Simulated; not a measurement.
# C12H14O2: single points with varied inputs

How do the results and run time of C12H14O2 respond when the settings are drawn wide?

Computed with an electronic-structure code, Gaussian basis. Level: the settings change from run to run.

## 1. The geometry

The structure was relaxed beforehand with PBE0-D4 in a triple-zeta def2 set.

SMILES `CC(C)C(=O)CC(=O)c1ccccc1`, 28 atoms, charge 0, spin multiplicity 1.

Atoms are counted from 1 here; the program's logs count them from 0.

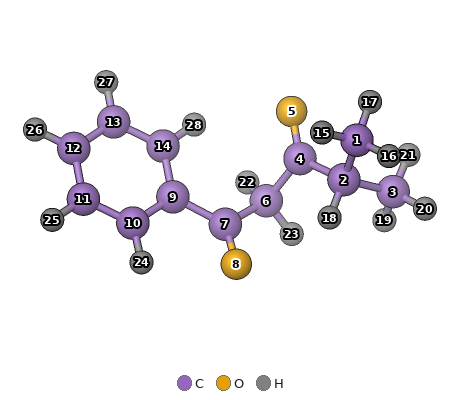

The geometry (carbon purple, oxygen amber, hydrogen grey); atoms are numbered from 1 in the order of the file.

## 2. RPA/cc-pVTZ-DK

Set apart from the defaults: atoms shaken by 0.15 Å, high accuracy.

Contents of in.yaml:

```yaml
crystal:
  periodic: [false, false, false]
  atoms:
    - {symbol: C, position_ang: [-3.168513, -0.220918, -0.296054]}
    - {symbol: C, position_ang: [-2.506110, -0.442870, 0.986522]}
    - {symbol: C, position_ang: [-3.084851, -0.234811, 2.121313]}
    - {symbol: C, position_ang: [-1.199118, 0.532949, 0.781986]}
    - {symbol: O, position_ang: [-0.979805, 1.816159, 0.457614]}
    - {symbol: C, position_ang: [0.024331, -0.264499, 1.583690]}
    - {symbol: C, position_ang: [0.783537, -0.935248, 0.672752]}
    - {symbol: O, position_ang: [0.850284, -2.078547, 0.636371]}
    - {symbol: C, position_ang: [2.029521, -0.267545, -0.608216]}
    - {symbol: C, position_ang: [2.592648, -1.188836, -1.243961]}
    - {symbol: C, position_ang: [3.352605, -0.904445, -2.101696]}
    - {symbol: C, position_ang: [3.505723, 0.363457, -2.272140]}
    - {symbol: C, position_ang: [2.874587, 1.286354, -1.537830]}
    - {symbol: C, position_ang: [1.739214, 0.838740, -0.825111]}
    - {symbol: H, position_ang: [-2.719972, -0.174634, -1.217891]}
    - {symbol: H, position_ang: [-4.083890, -0.670762, -0.287801]}
    - {symbol: H, position_ang: [-3.628352, 1.100447, -0.067774]}
    - {symbol: H, position_ang: [-2.061395, -1.687496, 0.751142]}
    - {symbol: H, position_ang: [-2.211507, -0.279112, 3.262022]}
    - {symbol: H, position_ang: [-3.744948, -1.027944, 2.301577]}
    - {symbol: H, position_ang: [-3.380978, 1.091092, 2.400078]}
    - {symbol: H, position_ang: [0.784542, 1.214779, 1.895075]}
    - {symbol: H, position_ang: [-0.024778, -0.642298, 2.458651]}
    - {symbol: H, position_ang: [2.486059, -2.356881, -0.615854]}
    - {symbol: H, position_ang: [3.953428, -1.227754, -2.676542]}
    - {symbol: H, position_ang: [4.272536, 1.009202, -2.923187]}
    - {symbol: H, position_ang: [2.873071, 2.738643, -1.857301]}
    - {symbol: H, position_ang: [1.336950, 1.704180, -0.472758]}
basis:
  gaussian: {orbitals: cc-pVTZ-DK}
hamiltonian: {xc: {name: HF}}
correlation: {method: rpa}
accuracy: high
```

Launch:

```
dft run in.yaml --threads 11 --pin off --events-out ev --progress --plain --max-ram 174080MiB --backend cuda --devices 0, --max-vram 75GiB
```

The program printed:

```text
Functional definition: HF
  name "HF"
  cite "Fock, Z. Phys. 61, 126 (1930) doi:10.1007/BF01340294"
  parent pbe
  exchange = exact_x
  correlation = 0
11408 factors; integrals over basis functions are off by at most 2.2e-7 eV
mean field evaluation 1: about -16635.7994 eV, gradient 7.4e1 eV
mean field evaluation 2: about -16636.9046 eV, gradient 7.4e1 eV
mean field evaluation 4: about -16650.4850 eV, gradient 1.2e1 eV
mean field evaluation 8: about -16650.9488 eV, gradient 1.4e0 eV
mean field evaluation 16: about -16650.9629 eV, gradient 1.0e-5 eV
mean field -16650.96286991 eV, -611.9115990410 hartree, gradient 2.4e-8 eV, S^2 0.000000; 0 other end points of the search recorded, 0 dependent functions left out; unrestricted orbitals would lower it
14 core orbitals not correlated: weight in the atoms' cores, before any rotation towards them, 1.000 or more for the frozen orbitals, at most 0.000 for the correlated occupied ones
reference -16650.96286991 eV, -611.9115990410 hartree; 37, 37 occupied and 565, 565 virtual orbitals, 11408 factors
Total energy: -16728.15034506 eV, -614.7481864332 hartree
Relativity: scalar
```

Run time: 20 s. Hardware: 1 × H100 with 11 threads of AMD EPYC 7R13, shared host; peak host memory 13 GiB.

## 3. B97/def2-SVPD

Options: unrestricted orbitals.

Contents of in.yaml:

```yaml
crystal:
  periodic: [false, false, false]
  atoms:
    - {symbol: C, position_ang: [-3.276221, -0.039956, -0.305765]}
    - {symbol: C, position_ang: [-2.335504, -0.339196, 0.846751]}
    - {symbol: C, position_ang: [-3.045377, -0.220531, 2.198145]}
    - {symbol: C, position_ang: [-1.149138, 0.598547, 0.851432]}
    - {symbol: O, position_ang: [-1.188759, 1.709915, 0.386769]}
    - {symbol: C, position_ang: [0.124216, 0.061851, 1.491806]}
    - {symbol: C, position_ang: [0.829362, -0.884291, 0.532172]}
    - {symbol: O, position_ang: [0.595229, -2.071071, 0.578270]}
    - {symbol: C, position_ang: [1.778465, -0.317905, -0.458506]}
    - {symbol: C, position_ang: [2.569872, -1.204979, -1.188215]}
    - {symbol: C, position_ang: [3.462918, -0.729340, -2.128744]}
    - {symbol: C, position_ang: [3.562677, 0.637373, -2.360658]}
    - {symbol: C, position_ang: [2.768829, 1.524016, -1.649305]}
    - {symbol: C, position_ang: [1.883296, 1.051565, -0.693806]}
    - {symbol: H, position_ang: [-2.772835, -0.150669, -1.268099]}
    - {symbol: H, position_ang: [-4.128278, -0.722784, -0.284761]}
    - {symbol: H, position_ang: [-3.649324, 0.983561, -0.242423]}
    - {symbol: H, position_ang: [-1.940512, -1.357791, 0.759383]}
    - {symbol: H, position_ang: [-2.380619, -0.441854, 3.036141]}
    - {symbol: H, position_ang: [-3.879531, -0.923557, 2.241462]}
    - {symbol: H, position_ang: [-3.442748, 0.788399, 2.333308]}
    - {symbol: H, position_ang: [0.756162, 0.902887, 1.771172]}
    - {symbol: H, position_ang: [-0.128091, -0.531818, 2.370906]}
    - {symbol: H, position_ang: [2.465372, -2.265961, -0.996235]}
    - {symbol: H, position_ang: [4.083027, -1.421368, -2.686594]}
    - {symbol: H, position_ang: [4.260830, 1.010940, -3.101271]}
    - {symbol: H, position_ang: [2.838275, 2.588710, -1.838588]}
    - {symbol: H, position_ang: [1.251608, 1.749909, -0.158549]}
basis:
  gaussian: {orbitals: def2-SVPD}
magnetization: {spin_polarized: true, initial_magnetization: 0}
hamiltonian: {xc: {name: B97}}
output: {forces: true}
```

Launched as before.

The program printed, shortened:

```text
Functional definition: B97
  name "B97"
  cite "Becke, J. Chem. Phys. 107, 8554 (1997) doi:10.1063/1.475007"
[...]
      + integral(e_c_pw_opposite_spin*poly(b97_u_opposite, cos0, cos1, cos2))
3294 factors; their error is unknown
[...]
mean field -16749.70416293 eV, -615.5402746303 hartree, gradient 1.7e-5 eV, S^2 0.000000; 0 other end points of the search recorded, 0 dependent functions left out
[...]
reference -16749.70420920 eV, -615.5402763309 hartree; 51, 51 occupied and 347, 347 virtual orbitals, 3294 factors
Total energy: -16749.70420920 eV, -615.5402763309 hartree
Atom 0 at    -3.276221    -0.039956    -0.305765 Å, force    -0.096913    -0.027517    -0.144008 eV/Å
Atom 1 at    -2.335504    -0.339196     0.846751 Å, force    -0.061363    -0.052711    -0.020003 eV/Å
Atom 2 at    -3.045377    -0.220531     2.198145 Å, force    -0.040998    -0.018035     0.147883 eV/Å
[...]
Atom 18 at    -2.380619    -0.441854     3.036141 Å, force     0.148477    -0.060653     0.229021 eV/Å
Atom 19 at    -3.879531    -0.923557     2.241462 Å, force    -0.229282    -0.191226     0.025831 eV/Å
Atom 20 at    -3.442748     0.788399     2.333308 Å, force    -0.113458     0.257407     0.051393 eV/Å
Atom 21 at     0.756162     0.902887     1.771172 Å, force     0.152022     0.205767     0.101759 eV/Å
Atom 22 at    -0.128091    -0.531818     2.370906 Å, force    -0.042149    -0.128835     0.223394 eV/Å
Atom 23 at     2.465372    -2.265961    -0.996235 Å, force    -0.013395    -0.301751     0.039810 eV/Å
Atom 24 at     4.083027    -1.421368    -2.686594 Å, force     0.188522    -0.210330    -0.168835 eV/Å
Atom 25 at     4.260830     1.010940    -3.101271 Å, force     0.208174     0.111017    -0.221748 eV/Å
Atom 26 at     2.838275     2.588710    -1.838588 Å, force     0.021242     0.320118    -0.056092 eV/Å
Atom 27 at     1.251608     1.749909    -0.158549 Å, force    -0.127742     0.197309     0.120090 eV/Å
Dipole moment:     0.173648     0.070934     0.032819 e Å
```

Run time: 6.5 s. Hardware: 1 × H100 with 11 threads of AMD EPYC 7R13, shared host.

Largest force 0.820 eV/Å, dipole 0.91 D, ⟨S²⟩ 0.000.

## 4. HSE06/aug-cc-pVTZ

in.yaml, as its differences from that of step 3:

```diff
@@ -32,5 +32,4 @@
 basis:
-  gaussian: {orbitals: def2-SVPD}
-magnetization: {spin_polarized: true, initial_magnetization: 0}
-hamiltonian: {xc: {name: B97}}
+  gaussian: {orbitals: aug-cc-pVTZ}
+hamiltonian: {xc: {name: HSE06}}
 output: {forces: true}
```

Launched as before.

The program printed, shortened:

```text
Functional definition: HSE06
  name "HSE06"
  cite "Heyd, Scuseria & Ernzerhof, J. Chem. Phys. 118, 8207 (2003) doi:10.1063/1.1564060"
  cite "Krukau, Vydrov, Izmaylov & Scuseria, J. Chem. Phys. 125, 224106 (2006) doi:10.1063/1.2404663"
  cite "Heyd & Scuseria, J. Chem. Phys. 120, 7274 (2004) doi:10.1063/1.1668634"
  cite "Ernzerhof & Perdew, J. Chem. Phys. 109, 3313 (1998) doi:10.1063/1.476928"
  cite "Perdew, Burke & Ernzerhof, Phys. Rev. Lett. 77, 3865 (1996) doi:10.1103/PhysRevLett.77.3865"
  parent pbe
[...]
  # The whole range is PBE's own exchange, as in plane waves. The composition of these papers is wPBEh.
[...]
3698 factors; their error is unknown
291 factors; integrals over basis functions are off by at most 8.0e-7 eV
[...]
Atom 18 at    -2.380619    -0.441854     3.036141 Å, force    -0.015495     0.002757    -0.007354 eV/Å
Atom 19 at    -3.879531    -0.923557     2.241462 Å, force     0.010281     0.009438     0.000312 eV/Å
Atom 20 at    -3.442748     0.788399     2.333308 Å, force     0.002842    -0.017004     0.000406 eV/Å
Atom 21 at     0.756162     0.902887     1.771172 Å, force    -0.012276    -0.014129    -0.001117 eV/Å
Atom 22 at    -0.128091    -0.531818     2.370906 Å, force     0.006546     0.011486    -0.012987 eV/Å
Atom 23 at     2.465372    -2.265961    -0.996235 Å, force     0.006840     0.014607    -0.007733 eV/Å
Atom 24 at     4.083027    -1.421368    -2.686594 Å, force    -0.008847     0.011737     0.008290 eV/Å
Atom 25 at     4.260830     1.010940    -3.101271 Å, force    -0.010682    -0.006398     0.011913 eV/Å
Atom 26 at     2.838275     2.588710    -1.838588 Å, force    -0.000114    -0.016373     0.001414 eV/Å
Atom 27 at     1.251608     1.749909    -0.158549 Å, force     0.016753    -0.005969    -0.012655 eV/Å
Dipole moment:     0.161730     0.068154     0.035292 e Å
```

It took 9.5 s on 1 × H100 with 11 threads of AMD EPYC 7R13, shared host.

Largest force 0.127 eV/Å, dipole 0.86 D.

## 5. LC-wPBE/cc-pVDZ

This run has charge -1, multiplicity 2, finite nuclei, a point charge of 1.00 e beside it.

in.yaml, as its differences from that of step 4:

```diff
@@ -32,4 +32,5 @@
 basis:
-  gaussian: {orbitals: aug-cc-pVTZ}
-hamiltonian: {xc: {name: HSE06}}
-output: {forces: true}
+  gaussian: {orbitals: cc-pVDZ, nuclear_model: gaussian, point_charges: [{charge: 1.00, position_ang: [8.514, 0.309, -0.842]}]}
+total_charge: -1
+magnetization: {spin_polarized: true, initial_magnetization: 1}
+hamiltonian: {xc: {name: LC-wPBE}}
```

Launch:

```
dft run in.yaml --threads 11 --pin off --events-out ev --progress --plain --max-ram 174080MiB --backend cpu
```

The program printed, shortened:

```text
Functional definition: LC-wPBE
  name "LC-wPBE"
  cite "Vydrov & Scuseria, J. Chem. Phys. 125, 234109 (2006) doi:10.1063/1.2409292"
  cite "Heyd & Scuseria, J. Chem. Phys. 120, 7274 (2004) doi:10.1063/1.1668634"
  cite "Ernzerhof & Perdew, J. Chem. Phys. 109, 3313 (1998) doi:10.1063/1.476928"
  cite "Perdew, Burke & Ernzerhof, Phys. Rev. Lett. 77, 3865 (1996) doi:10.1103/PhysRevLett.77.3865"
  parent pbe
[...]
3242 factors; their error is unknown
976 factors; integrals over basis functions are off by at most 1.6e-5 eV
[...]
mean field -16758.34664090 eV, -615.8578798379 hartree, gradient 6.7e-5 eV, S^2 0.790584; 2 other end points of the search recorded, 0 dependent functions left out
reference -16758.34664091 eV, -615.8578798382 hartree; 52, 51 occupied and 214, 215 virtual orbitals, 3242 factors
Total energy: -16758.34664091 eV, -615.8578798382 hartree
```

It took 7.5 s on 11 threads of AMD EPYC 7R13, shared host.

⟨S²⟩ 0.791.

## 6. PBE-QIDH/def2-SVP

Set apart from the defaults: charge +1, multiplicity 2, the search for lower states set to full.

in.yaml, as its differences from that of step 5:

```diff
@@ -32,5 +32,7 @@
 basis:
-  gaussian: {orbitals: cc-pVDZ, nuclear_model: gaussian, point_charges: [{charge: 1.00, position_ang: [8.514, 0.309, -0.842]}]}
-total_charge: -1
+  gaussian: {orbitals: def2-SVP}
+total_charge: 1
 magnetization: {spin_polarized: true, initial_magnetization: 1}
-hamiltonian: {xc: {name: LC-wPBE}}
+hamiltonian: {xc: {name: PBE-QIDH}}
+scf: {lower_state_search: full}
+output: {forces: true}
```

Same command.

The program printed, shortened:

```text
Functional definition: PBE-QIDH
  name "PBE-QIDH"
  cite "Brémond, Sancho-García, Pérez-Jiménez & Adamo, J. Chem. Phys. 141, 031101 (2014) doi:10.1063/1.4890314"
  cite "Perdew, Burke & Ernzerhof, Phys. Rev. Lett. 77, 3865 (1996) doi:10.1103/PhysRevLett.77.3865"
[...]
2721 factors; integrals over basis functions are off by at most 1.6e-3 eV
[...]
mean field -16698.82099465 eV, -613.6703526859 hartree, gradient 4.2e-6 eV, S^2 0.853397; 11 other end points of the search recorded, 0 dependent functions left out
14 core orbitals not correlated: weight in the atoms' cores, before any rotation towards them, 1.000 or more for the frozen orbitals, at most 0.000 for the correlated occupied ones
reference -16698.82101032 eV, -613.6703532619 hartree; 37, 36 occupied and 215, 216 virtual orbitals, 2721 factors
second order -59.09642751 eV of doubles, -0.00000000 eV of singles
[...]
Atom 18 at    -2.380619    -0.441854     3.036141 Å, force     0.057140    -0.038915     0.123767 eV/Å
Atom 19 at    -3.879531    -0.923557     2.241462 Å, force    -0.065408    -0.070073     0.000759 eV/Å
Atom 20 at    -3.442748     0.788399     2.333308 Å, force    -0.035203     0.098182    -0.000276 eV/Å
Atom 21 at     0.756162     0.902887     1.771172 Å, force     0.090162     0.124552     0.116702 eV/Å
Atom 22 at    -0.128091    -0.531818     2.370906 Å, force    -0.000289    -0.067159     0.091381 eV/Å
Atom 23 at     2.465372    -2.265961    -0.996235 Å, force    -0.049751    -0.268139     0.047455 eV/Å
Atom 24 at     4.083027    -1.421368    -2.686594 Å, force     0.077175    -0.075263    -0.072267 eV/Å
Atom 25 at     4.260830     1.010940    -3.101271 Å, force     0.124478     0.044130    -0.133973 eV/Å
Atom 26 at     2.838275     2.588710    -1.838588 Å, force     0.010395     0.212828    -0.017605 eV/Å
Atom 27 at     1.251608     1.749909    -0.158549 Å, force    -0.184294     0.109856     0.090146 eV/Å
Dipole moment:     1.975732     0.159616    -0.944670 e Å
```

Wall time 89 s (11 threads of AMD EPYC 7R13, shared host); peak memory 2.1 GiB.

Largest force 2.623 eV/Å, ⟨S²⟩ 0.853. The spin excess of 0.10 shows a contaminated determinant.

## 7. LC-wPBE/def2-mTZVP

Set apart from the defaults: unrestricted orbitals, density fitting with cc-pVTZ-jkfit.

in.yaml, as its differences from that of step 6:

```diff
@@ -32,7 +32,4 @@
 basis:
-  gaussian: {orbitals: def2-SVP}
-total_charge: 1
-magnetization: {spin_polarized: true, initial_magnetization: 1}
-hamiltonian: {xc: {name: PBE-QIDH}}
-scf: {lower_state_search: full}
-output: {forces: true}
+  gaussian: {orbitals: def2-mTZVP, fitting: {mean_field: cc-pVTZ-jkfit}}
+magnetization: {spin_polarized: true, initial_magnetization: 0}
+hamiltonian: {xc: {name: LC-wPBE}}
```

Launch:

```
dft run in.yaml --threads 11 --pin off --events-out ev --progress --plain --max-ram 174080MiB --backend cuda --devices 0, --max-vram 75GiB
```

The program printed, shortened:

```text
Functional definition: LC-wPBE
  name "LC-wPBE"
  cite "Vydrov & Scuseria, J. Chem. Phys. 125, 234109 (2006) doi:10.1063/1.2409292"
  cite "Heyd & Scuseria, J. Chem. Phys. 120, 7274 (2004) doi:10.1063/1.1668634"
  cite "Ernzerhof & Perdew, J. Chem. Phys. 109, 3313 (1998) doi:10.1063/1.476928"
  cite "Perdew, Burke & Ernzerhof, Phys. Rev. Lett. 77, 3865 (1996) doi:10.1103/PhysRevLett.77.3865"
  parent pbe
[...]
1526 factors; integrals over basis functions are off by at most 1.4e-1 eV
1526 factors; integrals over basis functions are off by at most 9.5e-5 eV
[...]
mean field -16760.18613990 eV, -615.9254801792 hartree, gradient 7.0e-5 eV, S^2 0.000000; 1 other end points of the search recorded, 0 dependent functions left out
reference -16760.18613991 eV, -615.9254801796 hartree; 51, 51 occupied and 267, 267 virtual orbitals, 1526 factors
Total energy: -16760.18613991 eV, -615.9254801796 hartree
```

Wall time 6 s (1 × H100 with 11 threads of AMD EPYC 7R13, shared host).

⟨S²⟩ 0.000.

## 8. SPW92/aug-cc-pVTZ

Set apart from the defaults: unrestricted orbitals, atoms shaken by 0.03 Å.

Contents of in.yaml:

```yaml
crystal:
  periodic: [false, false, false]
  atoms:
    - {symbol: C, position_ang: [-3.303208, -0.058727, -0.311150]}
    - {symbol: C, position_ang: [-2.298910, -0.392971, 0.853159]}
    - {symbol: C, position_ang: [-3.097654, -0.228843, 2.253240]}
    - {symbol: C, position_ang: [-1.212501, 0.648496, 0.842698]}
    - {symbol: O, position_ang: [-1.185676, 1.677735, 0.415373]}
    - {symbol: C, position_ang: [0.131978, 0.071371, 1.502732]}
    - {symbol: C, position_ang: [0.787536, -0.934111, 0.517915]}
    - {symbol: O, position_ang: [0.564547, -2.077999, 0.553713]}
    - {symbol: C, position_ang: [1.779135, -0.359639, -0.430257]}
    - {symbol: C, position_ang: [2.555060, -1.244833, -1.177865]}
    - {symbol: C, position_ang: [3.395664, -0.725611, -2.194158]}
    - {symbol: C, position_ang: [3.509866, 0.655302, -2.373054]}
    - {symbol: C, position_ang: [2.794006, 1.492069, -1.667068]}
    - {symbol: C, position_ang: [1.881610, 0.978423, -0.687937]}
    - {symbol: H, position_ang: [-2.740523, -0.159184, -1.267092]}
    - {symbol: H, position_ang: [-4.124081, -0.678095, -0.266859]}
    - {symbol: H, position_ang: [-3.660676, 0.963319, -0.268807]}
    - {symbol: H, position_ang: [-1.882978, -1.374758, 0.753045]}
    - {symbol: H, position_ang: [-2.347601, -0.411526, 3.040456]}
    - {symbol: H, position_ang: [-3.871940, -0.933530, 2.235663]}
    - {symbol: H, position_ang: [-3.411138, 0.748574, 2.360140]}
    - {symbol: H, position_ang: [0.704173, 0.905388, 1.814622]}
    - {symbol: H, position_ang: [-0.095538, -0.467232, 2.379891]}
    - {symbol: H, position_ang: [2.445673, -2.264159, -1.011740]}
    - {symbol: H, position_ang: [4.097839, -1.444513, -2.671909]}
    - {symbol: H, position_ang: [4.324213, 1.006358, -3.079078]}
    - {symbol: H, position_ang: [2.823098, 2.586328, -1.859067]}
    - {symbol: H, position_ang: [1.291616, 1.697136, -0.180060]}
basis:
  gaussian: {orbitals: aug-cc-pVTZ}
magnetization: {spin_polarized: true, initial_magnetization: 0}
hamiltonian: {xc: {name: SPW92}}
```

Launched as before.

The program printed:

```text
Functional definition: SPW92
  name "SPW92"
  cite "Dirac, Proc. Camb. Phil. Soc. 26, 376 (1930) doi:10.1017/S0305004100016108"
  cite "Slater, Phys. Rev. 81, 385 (1951) doi:10.1103/PhysRev.81.385"
  cite "Perdew & Wang, Phys. Rev. B 45, 13244 (1992) doi:10.1103/PhysRevB.45.13244"
  exchange = slater_x
  correlation = pw_c
3698 factors; their error is unknown
mean field evaluation 1: about -16584.6204 eV, gradient 9.4e1 eV
mean field evaluation 2: about -16516.0260 eV, gradient 1.5e2 eV
mean field evaluation 4: about -16623.2617 eV, gradient 2.0e1 eV
mean field evaluation 8: about -16624.9056 eV, gradient 4.2e-1 eV
mean field evaluation 16: about -16624.8042 eV, gradient 3.6e-3 eV
mean field -16624.80418162 eV, -610.9502849776 hartree, gradient 1.2e-5 eV, S^2 0.000000; 0 other end points of the search recorded, 0 dependent functions left out
reference -16624.80428333 eV, -610.9502887154 hartree; 51, 51 occupied and 915, 915 virtual orbitals, 3698 factors
Total energy: -16624.80428333 eV, -610.9502887154 hartree
```

It took 7.5 s on 1 × H100 with 11 threads of AMD EPYC 7R13, shared host.

⟨S²⟩ 0.000.

(Part 1 of 2 ends here.)
